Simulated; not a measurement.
## Si: single-point calculation

System: Si (slab, 16 atoms in the cell).
Method: DFT, PBEsol, plane waves, PAW, no spin polarisation.

The structure derives from an entry of the Crystallography Open Database. Figures and captions count atoms from 1; the log counts them from 0 in places.

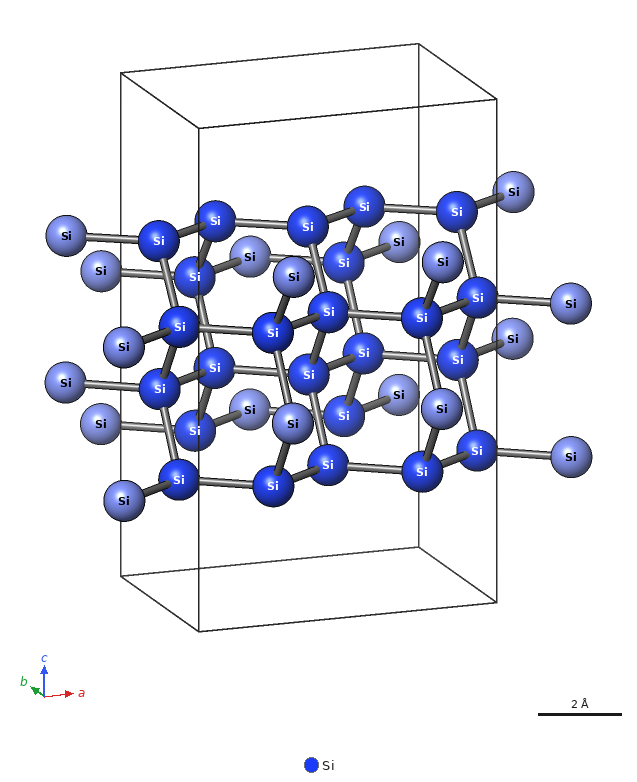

*The structure (ball-and-stick view of the cell of the calculation, with the vacuum cut short, seen slightly off an axis; neighbours outside the cell are drawn fainter). An atom can appear more than once, as a periodic image.*

Near neighbours in the periodic cell (some may lie outside the picture): Si has 3 Si at 2.28 to 2.35 Å; Si has 4 Si at 2.29 to 2.37 Å.

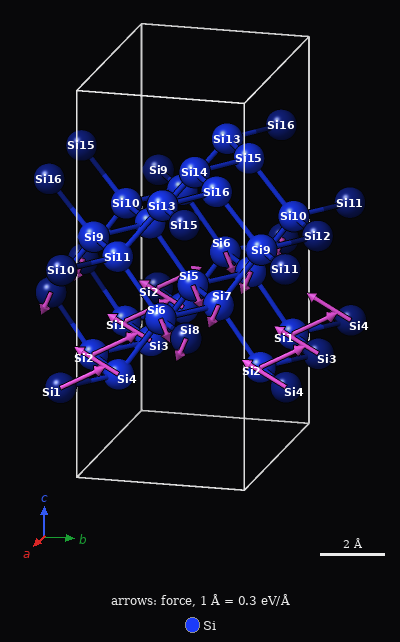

*Forces on the atoms as pink arrows (ball-and-stick view of the cell of the calculation, with the vacuum cut short, seen slightly off an axis; neighbours outside the cell are drawn fainter; atoms are numbered from 1 in the order of the input); the smallest are left out.*

The largest act on Si1, Si2, Si3, Si4 (0.50 eV/Å); Si5, Si6, Si7, Si8 (0.26 eV/Å). The geometry is not a stationary point of this energy.

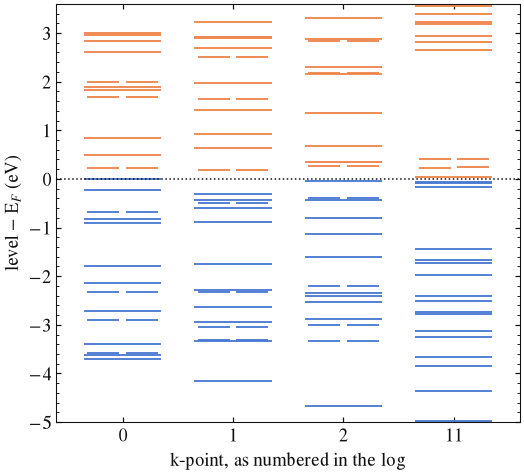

*Kohn–Sham levels near the Fermi level (dotted) at the few k-points that the log prints; levels within 0.02 eV of each other stand side by side.*

The system is metallic on the full mesh.

These pictures come from the run below.

Input file
```yaml
crystal:
  lattice:
    - [7.6834336571, 0.0, 0.0]
    - [0.0, 5.4330080418, 0.0]
    - [0.0, 0.0, 20.7625752429]
  atoms:
    - { symbol: Si, position: [0.25, 0.0, 0.3612268667] }
    - { symbol: Si, position: [0.75, 0.0, 0.3612268667] }
    - { symbol: Si, position: [0.5, 0.25, 0.3612268667] }
    - { symbol: Si, position: [0.0, 0.25, 0.3612268667] }
    - { symbol: Si, position: [0.5, 0.5, 0.4537422889] }
    - { symbol: Si, position: [0.0, 0.5, 0.4537422889] }
    - { symbol: Si, position: [0.75, 0.75, 0.4537422889] }
    - { symbol: Si, position: [0.25, 0.75, 0.4537422889] }
    - { symbol: Si, position: [0.75, 0.0055688193, 0.5460764178] }
    - { symbol: Si, position: [0.25, 0.0055688193, 0.5460764178] }
    - { symbol: Si, position: [0.0, 0.2444311807, 0.5460764178] }
    - { symbol: Si, position: [0.5, 0.2444311807, 0.5460764178] }
    - { symbol: Si, position: [0.0, 0.5114458233, 0.6315239269] }
    - { symbol: Si, position: [0.5, 0.5114458233, 0.6315239269] }
    - { symbol: Si, position: [0.25, 0.7385541767, 0.6315239269] }
    - { symbol: Si, position: [0.75, 0.7385541767, 0.6315239269] }
basis:
  xc_grid: 2
kpoints:
  mp_grid: { grid: [5, 7, 1] }
hamiltonian:
  xc: pbesol
scf:
  occupations: { method: gaussian, width: 0.05 }
output:
  forces: true
  eigenvalues: true
efield:
  axis: 3
  dipole_correction: true
  ramp_width: 0.04
accuracy: medium
```

Launched with:
```bash
dft run input.yaml --threads 2 --pin off --max-ram 5120MiB --backend cpu --events-out ev --progress --plain --runs-dir out
```

Output
```
Engine: dft, x86_64-unknown-linux-gnu
Pseudopotentials: kind: paw
Pseudopotential: Si, paw, valence charge 4, recommended cutoff 420 eV (normal), Si.paw
Functional definition: PBEsol
  exchange = pbesol_x
  correlation = pbesol_c
Crystal: 16 atoms, lattice volume = 866.716 Å³
Basis set: ecut = 420 eV, 16907 PW (Γ), exchange–correlation on 108×80×288 points (8 copies of the dense FFT grid, shifted against one another)
Bands: 48, of which v1, the nominal top of the filled ones, is band 32 counted from 1 (31 counted from 0)
Symmetry: 8 space group operations
Space group: Pma2 (ITA 28), of the structure as read, at distance tolerance 9.5e-5 Å
k-points: 12 of 35
Non-local potential: Si, projectors of the file, l = 0: 2, l = 1: 2, l = 2: 2
PAW form: soft (Blöchl's): semilocal exchange-correlation on the pseudo side does not see the compensation charge
PAW frozen core: Si, regenerated for the run's functional, and the local potential with it (the file was generated under x = pbe(κ = 0.804, μ = 0.2195149727645171), c = pbe(β = 0.06672455060314922))
PAW one-centre angular grid: Si, 110 points (default); XC on 64 Gauss nodes
Initial density: superposition of atomic densities (neutral atoms: chi_scale 0, normalization atom), corrected by the library's trained network
Initial wavefunctions: pseudopotential atomic-orbital guess
Functional: x = pbesol(κ = 0.804, μ = 0.12345679012345678), c = pbesol(β = 0.046)
SCF iter   1: F=—  HF=-9934.338473 eV  |F-HF|=—  |Δ(HF+E_count)|=         —  Δρ=2.71e-3  dr2=1.64e-1  ethr=1.77e-3  p=0.027 e·Å  D=5.62e-3 V/Å  ΔV_dip=-0.12 eV  dr2_dipole=2.70e-2  V_vac-E_F(+/−)=4.73/4.85 eV  ⟨swp⟩=8.9  Hψ=3510  notcnv=0  defer=37
efield: sawtooth ramp at fractional position 0.9764 (placed from the atoms, in the widest stretch of the axis that holds none; the zero of the levels goes with the place), width 0.0400; the density the first Hamiltonian is built on has a dipole p = 0.027 e·Å; the dipole correction subtracts the counter field D = 5.62e-3 V/Å, which shifts the + side's vacuum level by -0.12 eV against the − side's; the planar-averaged density in the ramp window peaks in size at 3.0e-6 e/Å³
preconditioner: auto → LDOS  [metal: Δε(μ)=0.007 eV  Ē_g=7.171 eV  σ=0.050 eV  W_gap=0.08  n_scr=88 (ndim 8)  ℏωp=10.1 eV  f_vac=0.521  D(μ)=10.01/eV (n_scr^D=36)  β→1.0]
SCF iter   2: F=—  HF=-9934.322349 eV  |F-HF|=—  |Δ(HF+E_count)|=   1.61e-2  Δρ=1.22e-3  dr2=1.01e-1  ethr=2.57e-4  p=0.019 e·Å  D=4.05e-3 V/Å  ΔV_dip=-0.08 eV  dr2_dipole=3.63e-2  V_vac-E_F(+/−)=4.76/4.84 eV  ⟨swp⟩=3.2  Hψ=1116  notcnv=0  defer=100
SCF iter   3: F=—  HF=-9934.317611 eV  |F-HF|=—  |Δ(HF+E_count)|=   4.74e-3  Δρ=4.28e-4  dr2=6.97e-3  ethr=1.59e-4  p=0.023 e·Å  D=4.84e-3 V/Å  ΔV_dip=-0.10 eV  dr2_dipole=1.48e-3  V_vac-E_F(+/−)=4.76/4.86 eV  ⟨swp⟩=2.5  Hψ=780  notcnv=0  defer=100
SCF iter   4: F=—  HF=-9934.317533 eV  |F-HF|=—  |Δ(HF+E_count)|=   7.78e-5  Δρ=1.43e-4  dr2=5.18e-4  ethr=1.09e-5  p=0.023 e·Å  D=4.81e-3 V/Å  ΔV_dip=-0.10 eV  dr2_dipole=5.33e-6  V_vac-E_F(+/−)=4.76/4.86 eV  ⟨swp⟩=2.2  Hψ=805  notcnv=0  defer=100
SCF iter   5: F=—  HF=-9934.317542 eV  |F-HF|=—  |Δ(HF+E_count)|=   8.50e-6  Δρ=5.43e-5  dr2=4.98e-5  ethr=8.10e-7  p=0.023 e·Å  D=4.87e-3 V/Å  ΔV_dip=-0.10 eV  dr2_dipole=1.76e-6  V_vac-E_F(+/−)=4.76/4.86 eV  ⟨swp⟩=2.0  Hψ=762  notcnv=0  defer=100
SCF iter   6: F=—  HF=-9934.317631 eV  |F-HF|=—  |Δ(HF+E_count)|=   8.91e-5  Δρ=1.86e-5  dr2=1.39e-5  ethr=7.79e-8  p=0.024 e·Å  D=4.91e-3 V/Å  ΔV_dip=-0.10 eV  dr2_dipole=2.53e-6  V_vac-E_F(+/−)=4.76/4.86 eV  ⟨swp⟩=2.1  Hψ=869  notcnv=0  defer=100
SCF iter   7: F=—  HF=-9934.317633 eV  |F-HF|=—  |Δ(HF+E_count)|=   1.76e-6  Δρ=8.91e-6  dr2=1.41e-6  ethr=2.17e-8  p=0.024 e·Å  D=4.95e-3 V/Å  ΔV_dip=-0.10 eV  dr2_dipole=2.09e-8  V_vac-E_F(+/−)=4.76/4.86 eV  ⟨swp⟩=3.0  Hψ=854  notcnv=0  defer=100
SCF iter   8: F=—  HF=-9934.317633 eV  |F-HF|=—  |Δ(HF+E_count)|=   2.50e-8  Δρ=2.55e-6  dr2=1.90e-7  ethr=2.21e-9  p=0.024 e·Å  D=4.96e-3 V/Å  ΔV_dip=-0.10 eV  dr2_dipole=9.96e-9  V_vac-E_F(+/−)=4.76/4.86 eV  ⟨swp⟩=2.0  Hψ=763  notcnv=0  defer=100
SCF iter   9: F=-9934.317633 eV  HF=-9934.317633 eV  |F-HF|=2.76e-8  |Δ(HF+E_count)|=   7.86e-8  Δρ=7.85e-7  dr2=3.74e-8  ethr=1.56e-10  p=0.024 e·Å  D=4.98e-3 V/Å  ΔV_dip=-0.10 eV  dr2_dipole=6.54e-9  V_vac-E_F(+/−)=4.76/4.86 eV  ⟨swp⟩=19.0  Hψ=3685  notcnv=0
SCF 1 converged in 9 iterations: F = -9934.317633 eV  dr2 = 3.74e-8
  greatest PAW one-centre occupation: 0.665 electrons in one spin orbital (limit 2), on the Si atom at site 1 (counted from 0), in its partial waves of l = 0
SCF converged after 9 iterations
Free energy (F): -9934.317633 eV
Harris-Foulkes:  -9934.317633 eV  (|F-HF|=2.76e-8)
Internal energy: -9934.303510 eV  (E = F + TS)
E sigma→0 (E₀):  -9934.310571 eV
Entropy (-TS):   -0.014123 eV (-0.883 meV/atom)
Fermi energy:    -0.771535 eV
Dipole field:    D = 0.004924 V/Å  (p = 0.023583 e·Å, saw-weighted, corrected)
Work function:   Φ+ = 4.7580 eV   Φ− = 4.8602 eV
Levels:          The Fermi level and band energies are counted from a zero that moves with the ramp; work functions are not
--- Per-component energies (eV) ---
  E_band       = -354.286359
  E_kinetic    = 630.280229
  E_local      = -13010.579525  (includes V_loc(G=0)·N_el)
  E_nonlocal   = 418.812450
  E_hartree    = 6190.226362
  E_xc         = -865.642461
  E_vxc        = -736.473380  (∫ρ·V_xc dr)
  E_paw        = -7980.351663  (= ΣΔE_a)
  E_vpaw       = -36.773104  (= ΣTr[D̂ρ^β])
  E_aug_tail   = 0.000101  (compensation charges beyond the density's cutoff)
  E_efield     = 0.000058  (sawtooth field / dipole correction)
  E_vefield    = -0.011444  (∫n·V_field dr)
  E_ewald      = 4682.445969
  E_core_change = 0.504971  (= ΣΔE_core)
  E_smearing   = -0.014123  (= −TS)
  E_closure    = -0.000000  (closes the sum)
  Σ components = -9934.317633   (vs F -9934.317633, Δ=0.00e0)
--- Forces (eV/Å), atoms counted from 1 ---
  atom   1  Si     0.00000000     0.44304377     0.24140793
  atom   2  Si     0.00000000     0.44304377     0.24140793
  atom   3  Si    -0.00000000    -0.44304377     0.24140793
  atom   4  Si    -0.00000000    -0.44304377     0.24140793
  atom   5  Si    -0.00000000     0.10188343    -0.24204141
  atom   6  Si    -0.00000000     0.10188343    -0.24204141
  atom   7  Si    -0.00000000    -0.10188343    -0.24204141
  atom   8  Si    -0.00000000    -0.10188343    -0.24204141
  atom   9  Si    -0.00000000     0.00337093    -0.00109218
  atom  10  Si    -0.00000000     0.00337093    -0.00109218
  atom  11  Si    -0.00000000    -0.00337093    -0.00109218
  atom  12  Si    -0.00000000    -0.00337093    -0.00109218
  atom  13  Si     0.00000000     0.00287499     0.00174032
  atom  14  Si     0.00000000     0.00287499     0.00174032
  atom  15  Si     0.00000000    -0.00287499     0.00174032
  atom  16  Si     0.00000000    -0.00287499     0.00174032
  max |Σ_I F_I| component: 5.86e-5 eV/Å
--- Band table (eV; the first three rows and the last of 12) ---
  k-point 0: bands = ["-12.4460", "-11.2044", "-10.3767", "-10.3767", "-9.6619", "-9.0827", "-9.0827", "-8.8052", "-8.1801", "-7.4202", "-7.4202", "-6.6506", "-6.4838", "-6.4838", "-4.4779", "-4.3927", "-4.3497", "-4.3497", "-4.1634", "-3.6635", "-3.6635", "-3.4812", "-3.0876", "-3.0876", "-2.9124", "-2.5601", "-1.6734", "-1.5950", "-1.4431", "-1.4431", "-1.0037", "-0.7755", "-0.5475", "-0.5475", "-0.2898", "0.0669", "0.9143", "0.9143", "1.0554", "1.1225", "1.2227", "1.2227", "1.8429", "2.0716", "2.1861", "2.2188", "3.1103", "3.1611"]
  k-point 1: bands = ["-12.3593", "-11.1360", "-10.3298", "-10.3298", "-9.7551", "-9.4666", "-9.0429", "-9.0429", "-7.4616", "-7.4505", "-7.4505", "-6.7924", "-6.7626", "-6.7626", "-4.9341", "-4.1116", "-4.0910", "-4.0910", "-3.8203", "-3.8203", "-3.7193", "-3.4068", "-3.0975", "-3.0975", "-3.0463", "-2.5117", "-1.6582", "-1.3762", "-1.2664", "-1.2664", "-1.2065", "-1.0892", "-0.5934", "-0.5934", "-0.1302", "0.1548", "0.6487", "0.8691", "0.8691", "1.2007", "1.7325", "1.7325", "1.9152", "2.1229", "2.1559", "2.4502", "2.8730", "2.8730"]
  k-point 2: bands = ["-12.1005", "-10.9392", "-10.3695", "-10.2118", "-10.2118", "-9.9003", "-8.9433", "-8.9433", "-7.5555", "-7.5555", "-7.2333", "-7.2333", "-6.9419", "-6.6314", "-5.4379", "-4.0971", "-4.0971", "-3.7754", "-3.7754", "-3.6556", "-3.3119", "-3.1870", "-3.1192", "-2.9768", "-2.9768", "-2.3773", "-1.9115", "-1.5713", "-1.2152", "-1.1705", "-1.1705", "-0.8123", "-0.5136", "-0.5136", "-0.4226", "-0.0880", "0.5902", "1.3923", "1.4145", "1.4145", "1.5266", "2.0627", "2.0627", "2.1048", "2.5377", "3.0212", "3.1613", "3.1613"]
  k-point 11: bands = ["-11.3465", "-10.9592", "-10.7853", "-10.4448", "-10.2941", "-9.8872", "-9.8748", "-9.4804", "-6.9657", "-6.8266", "-6.7601", "-6.4987", "-6.4035", "-6.1081", "-5.7465", "-5.1386", "-4.6260", "-4.4391", "-4.0281", "-3.8913", "-3.5433", "-3.5115", "-3.2839", "-3.1710", "-2.7552", "-2.4994", "-2.4439", "-2.2064", "-0.9466", "-0.8581", "-0.8256", "-0.7393", "-0.5397", "-0.5274", "-0.3704", "-0.3631", "1.8812", "2.0428", "2.1707", "2.4193", "2.4492", "2.6185", "2.7825", "3.0291", "3.0493", "3.2638", "3.3864", "3.5245"]
```

Key numbers

- outcome: converged
- electrons treated: 64
- free energy: −9934.3176 eV
- Fermi energy: −0.772 eV
- gap on the k-point mesh: none (metallic)
- largest force (length of the vector): 0.505 eV/Å
- hardware: 2 threads of Intel Xeon (Granite Rapids), 32 GiB of memory available, shared host
- wall time: 17 s (CPU time 32 s)
- peak memory: 1.1 GiB

Remarks

Settings chosen away from the usual ones: accuracy set to medium; basis.xc_grid set to 2; basis.ecutwfc removed.
